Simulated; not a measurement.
# Te_Si (+1) in a 64-atom cell of Si (Fd-3m), part 2 of 2

One charge state (+1) of a substitutional impurity in Si (Fd-3m), run in a cell of 64 host atoms with 1 Si taken out and 1 Te put in.

Plane-wave PAW DFT, PBE; relaxation and single points of a defect supercell at fixed charge in a uniform background.

So far: The structure; Geometry, PBE.

**3. Single point**

Level of this step: plane-wave PAW DFT, PBE; single point of a charged defect supercell on the structure relaxed with PBE.

Defect states can disperse in a cell of this size, so the energy is taken again at a 2×2×2 shifted mesh, on the relaxed structure. This run also reports how far each state near the gap is spread, and the spin density at the nuclei.

The sampling is now a 2×2×2 shifted mesh.

Contents of qp1_M1.point/input.yaml:

```yaml
crystal:
  checkpoint: "../qp1_M1.relax_smeared.run"
  host: checkpoint
total_charge: 1
basis:
  ecutwfc: 420
  xc_grid: 2
hamiltonian:
  xc: pbe
kpoints:
  mp_grid: { grid: [2, 2, 2], shift: [0.5, 0.5, 0.5] }
magnetization:
  spin_polarized: true
  initial_magnetization: 1
  spin_locking: { lock_magnetization: hard }
scf:
  occupations: { method: fermi_dirac, width: 0.01 }
  max_iter: 60
output:
  forces: true
  eigenvalues: true
  charged_corrections:
    epsilon: 12.98
    static_epsilon: 12.98
    defect_position: [0.5, 0.5, 0.5]
  eigenstates: { localisation: true }
  populations: true
  efg: {}
checkpoint:
  read: "../qp1_M1.relax_smeared.run"
  write: "../qp1_M1.point.run"
  compress: false
  write_wavefunctions: false
  write_every: 100000
```

On the command line:

```
> dft run input.yaml --threads 4 --pin off --max-ram 9420MiB --backend cpu --events-out ev --progress --plain --runs-dir out
```

Numbers of over 12 decimals in the logs are rounded to 6 here.

The log of the run:

```text
[...]
crystal.checkpoint: the structure is that of <dir>, a `relax` run, at its step 5: its result, under pbe at a charge of 1 e; 64 atoms read, 0 with a starting moment; crystal.structure_sha256 for this input is
Te: output.efg is read without spin–orbit coupling, which moves field gradients at and beside such atoms by some per cent and up to a factor of two; PAW files take it under magnetization.noncollinear and magnetization.spin_orbit
[...]
Crystal: 64 atoms, lattice volume = 1309.184 Å³
Basis set: ecut = 420 eV, 25677 PW (Γ), exchange–correlation on 150×150×150 points (8 copies of the dense FFT grid, shifted against one another)
Bands: 198, of which v1, the nominal top of the filled ones, is band 134 counted from 1 (133 counted from 0)
Symmetry: 1 space group operations
[...]
k-points: 4 of 8 (time reversal used)
[...]
Stability of the state it starts from, as read at its close in the collinear treatment: not read negative (Ritz values of 1 − χ₀K, real part plus size of imaginary part, from 1.0 to 1.2, by its mixing steps under no symmetry); [...]
Starting moments: Σ|m| = 1 μB on 64 of 64 sites; this step starts from the density that it was given
[...]
iter 1 solved again at ethr=5.79e-5 eV; its pass at ethr=3.10e-3 eV (dr2=1.55e-1 eV) is discarded
[...]
SCF iter   7: F=-47040.848527 eV  HF=-47040.848527 eV  |F-HF|=1.66e-8  |Δ(HF+E_count)|=   4.90e-7  Δρ=4.50e-7 (↑4.09e-7 ↓4.50e-7)  dr2=1.53e-8  dr2_m=1.18e-10  M=1.000 μB ∫|m|=1.063 μB  ethr=3.75e-11  ⟨swp⟩=15.9  Hψ=9808  notcnv=0
SCF 1 converged in 7 iterations: F = -47040.848527 eV  dr2 = 1.53e-8
[...]
SCF converged after 7 iterations
[...]
Magnetization: 1.0000 μB (134.0000 up, 133.0000 down)
Absolute magnetization: 1.0623 μB (∫|ρ↑−ρ↓|, with the PAW one-centre terms)
[...]
Per-site moments (μB) at R_I (Å): [(0.00196322, 0.978325), (0.000899873, 0.974082), (0.000899483, 0.974072), [... 61 left out ...]
Free energy (F): -47040.848527 eV
[...]
Internal energy: -47040.848527 eV  (E = F + TS)
E sigma→0 (E₀):  -47040.848527 eV
Fermi energy:    6.758185 (↑ 6.899634, ↓ 6.334869) eV
[...]
--- Forces (eV/Å), atoms counted from 1 ---
  atom   1  Si    -0.00045259     0.00031355     0.00134021
  atom   2  Si     0.03335255    -0.00899117    -0.00889019
  [... 9 atoms left out ...]
  atom  12  Si    -0.01843948    -0.01888995    -0.06140655
  [... 3 atoms left out ...]
  atom  16  Si     0.10117419     0.10039499    -0.10196669
  [... 2 atoms left out ...]
  atom  19  Si    -0.01832574    -0.06131585    -0.01859476
  [... 3 atoms left out ...]
  atom  23  Si     0.10169555    -0.10184395     0.10071607
  [... 10 atoms left out ...]
  atom  34  Si    -0.06217628    -0.01810357    -0.01872188
  [... 3 atoms left out ...]
  atom  38  Si    -0.10212413     0.10177078     0.10183700
  [... 3 atoms left out ...]
  atom  42  Si     0.06068439    -0.01810356     0.01827367
  [... 1 atom left out ...]
  atom  44  Si     0.01924137    -0.01884699     0.06206041
  [... 12 atoms left out ...]
  atom  57  Te     0.00136680     0.00131475     0.00163041
  [... 3 atoms left out ...]
  atom  61  Si    -0.10176876    -0.10191142    -0.10248252
  [... 3 atoms left out ...]
  max |Σ_I F_I| component: 9.15e-7 eV/Å
--- PAW observables at the nuclei: V_zz in 10²¹ V/m², potentials from the cell's mean, atoms counted from 1 ---
  [... 22 lines on atoms farther from the defect left out ...]
  atom  12  Si V_zz =    +0.825560   η = 0.3133   by run symmetry: allowed
            electrostatic potential = -1358.366321 V   contact ρ = 12810.737998 e/Å³   contact ρ_s (e/Å³): all electrons +0.012299, valence +0.012625
  [... 6 lines on atoms farther from the defect left out ...]
  atom  16  Si V_zz =    +7.700964   η = 0.0004   by run symmetry: allowed
[...]
atom  19  Si V_zz =    +0.827499   η = 0.3110   by run symmetry: allowed
[...]
atom  23  Si V_zz =    +7.702776   η = 0.0004   by run symmetry: allowed
[...]
atom  34  Si V_zz =    +0.827671   η = 0.3119   by run symmetry: allowed
[...]
atom  38  Si V_zz =    +7.704787   η = 0.0001   by run symmetry: allowed
[...]
atom  42  Si V_zz =    +0.829195   η = 0.3092   by run symmetry: allowed
[...]
atom  44  Si V_zz =    +0.827220   η = 0.3093   by run symmetry: allowed
[...]
atom  57  Te V_zz =    +0.009455   η = 0.7464   by run symmetry: allowed
[...]
atom  61  Si V_zz =    +7.703632   η = 0.0001   by run symmetry: allowed
[...]
--- Charged-cell corrections in eV (Makov–Payne, q = +1.000 e, ε = 12.980) ---
[...]
E_corr1          = +0.143864  (monopole, q²α_M/2εL)
[...]
--- Band table (eV; the first three rows and the last of 8) ---
[...]
[... further k-points left out ...]
--- Löwdin populations: 64 sites ---
  site symbol       q [e]    m [muB]
     0     Si      3.9578     0.0072
     1     Si      3.9482     0.0039
  [... 9 atoms left out ...]
    11     Si      3.9523     0.0027
  [... 3 atoms left out ...]
    15     Si      3.9333     0.0992
  [... 2 atoms left out ...]
    18     Si      3.9523     0.0027
  [... 3 atoms left out ...]
    22     Si      3.9333     0.0993
  [... 10 atoms left out ...]
    33     Si      3.9523     0.0027
  [... 3 atoms left out ...]
    37     Si      3.9333     0.0994
  [... 3 atoms left out ...]
    41     Si      3.9523     0.0027
  [... 1 atom left out ...]
    43     Si      3.9524     0.0027
  [... 12 atoms left out ...]
    56     Te     15.6170     0.0569
  [... 3 atoms left out ...]
    60     Si      3.9333     0.0993
  [... 3 atoms left out ...]
  spilling = 0.009261 (of n_electrons = 267.000000)
```

Run time: 2.5 min. Hardware: 4 threads of Arm Neoverse V2, shared host; peak memory 5.2 GiB; 9.3 min of CPU time.

Under PBE at a 2×2×2 shifted mesh the largest force component on this structure is 0.10 eV/Å, so it isn't at rest in these settings.

States next to the filling edge at the first k-point, on the run's own zero (eigenstates.tsv). The participation number counts the atoms that a state is spread over, of 64; bands count from 0.

```tsv
spin	band	energy (eV)	occupation	participation	largest share on	share
down	127	5.071	1.00	61.6	Si8	0.02
down	128	5.382	1.00	52.9	Si1	0.04
down	129	5.382	1.00	52.9	Si1	0.04
down	130	5.410	1.00	53.3	Si9	0.03
down	131	5.853	1.00	63.0	Si33	0.02
down	132	5.853	1.00	63.0	Si9	0.02
down	133	6.810	0.00	34.2	Si16	0.07
down	134	7.119	0.00	62.9	Si16	0.02
down	135	7.119	0.00	62.9	Si38	0.02
down	136	7.381	0.00	51.8	Si61	0.05
down	137	7.481	0.00	58.2	Si16	0.04
up	128	5.374	1.00	52.7	Si1	0.04
up	129	5.374	1.00	52.7	Si1	0.04
up	130	5.403	1.00	53.4	Si9	0.03
up	131	5.845	1.00	63.0	Si33	0.02
up	132	5.845	1.00	63.0	Si9	0.02
up	133	6.706	1.00	30.7	Si38	0.08
up	134	7.099	0.00	62.4	Te57	0.03
up	135	7.100	0.00	62.4	Te57	0.03
up	136	7.325	0.00	48.8	Si61	0.07
up	137	7.439	0.00	55.2	Si38	0.05
up	138	7.439	0.00	55.2	Te57	0.04
```

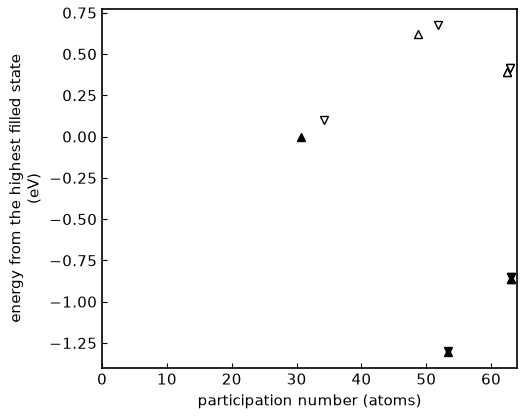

States next to the filling edge at the first k-point: energy against spread. Filled marks are occupied, open marks empty; triangles up and down are the spins.

Under PBE at the first k-point of a 2×2×2 shifted mesh, the highest filled state is spin up, spread over 31 of 64 atoms, and the lowest empty one, 0.10 eV above it, is spin down, spread over 34 of 64 atoms.

Valence electrons by atom (Löwdin), nearest atoms first, with the excess over far atoms of the same element, which can also hold differences between inequivalent host sites (the log counts sites from 0):

```tsv
atom	distance from the centre (Å)	electrons	excess
Te57	0.00	15.617	-
Si16	2.67	3.933	-0.018
Si38	2.68	3.933	-0.018
Si23	2.68	3.933	-0.018
Si61	2.68	3.933	-0.018
Si12	3.92	3.952	0.001
Si34	3.92	3.952	0.001
Si42	3.92	3.952	0.001
```

The atoms' spheres hold 0.28 of the 1 μB, none over 0.04 μB.

Contact couplings A = (2/3) μ0 ge μB gN μN ρs / (2S h), for each element's most abundant magnetic isotope:

```tsv
atom	isotope	distance from the centre (Å)	contact spin density (e/Å³)	A (MHz)
Te57	125Te	0.00	12.9	-2710.4
Si17	29Si	7.73	0.422	-55.6
Si33	29Si	7.73	0.422	-55.6
Si9	29Si	7.73	0.422	-55.6
Si38	29Si	2.68	0.221	-29.1
Si61	29Si	2.68	0.221	-29.1
Si16	29Si	2.67	0.221	-29.1
Si23	29Si	2.68	0.221	-29.1
Si49	29Si	5.47	0.136	-17.9
Si25	29Si	5.47	0.136	-17.9
```

From the caveats of place-levels on the PBE run of this state at a 2×2×2 shifted mesh, each cut to its opening words:

- charge +1 (1 μB): how wide its charge is, is not read beside other atoms or cores, and a band state would take no correction

**4. Outcome**

| Item | Value |
| --- | --- |
| charge | +1 |
| total moment | 1.00 μB, locked in the input |
| energy gained in the first finished relaxation of this state as set up | 2.60 eV, from the randomly displaced start |
| largest displacement from the ideal sites | 0.31 Å |
| neighbours of Te57 | Si 2.68, Si 2.68, Si 2.68, Si 2.68, Si 3.92, Si 3.92, Si 3.92, Si 3.92, Si 3.92, Si 3.92, Si 3.92, Si 3.92, Si 3.92, Si 3.92 Å |
| move of Te57 off its site | 0.00 Å |
| highest filled state at the first k-point | spin up, spread over 31 of 64 atoms |
| lowest empty state at the first k-point | 0.10 eV above it, spin down, spread over 34 of 64 atoms |

At charge +1 the cell relaxes by 2.60 eV from its start (a figure that depends in part on that start) in its first finished relaxation; after the last one (PBE) atoms stand up to 0.31 Å from the ideal sites; at the first k-point the highest filled state is spread over 31 of 64 atoms and the lowest empty one lies 0.10 eV above it. place-levels (PBE) holds charge +1 at 1 μB, and puts (+1/0) at 0.49 eV above the valence top, with a gap of 0.61 eV. The energy fell by 2.601 eV from the randomly displaced start; against the sites as typed, Si38 ends farthest off, by 0.31 Å, once the mean shift is taken out. Against a neutral run at the same places, place-levels reads the difference in charge as wide (3.20 Å where it is widest against the cell, wide from 1.89 Å); the carrier so read can be that of either run. Under PBE the spin or a carrier reads as spread out; as far as it is, those hyperfine couplings shrink as the cell grows and aren't those of a centre alone. Limits: PBE makes the gap too small and tends to spread out bound carriers; spin–orbit coupling, which can matter with heavy atoms, is left out; force components of up to 0.10 eV/Å remain in a run at the final settings.

[Logs are printed without paths, hosts, clocks, repeated set-up lines and the standing remarks that a program may print on its own settings, such as how far it seeks lower states.]

[Hosts, paths, dates, database ids (printed as entryN), source tags and the programs' standing remarks are cut or masked in the printed files.]

[A defect's name tells the site on which it was built; relaxed atoms can leave that site.]

[For some hosts the program warned that the k-mesh of the response run may be too coarse for force constants and the static dielectric constant; such warnings are not shown here.]
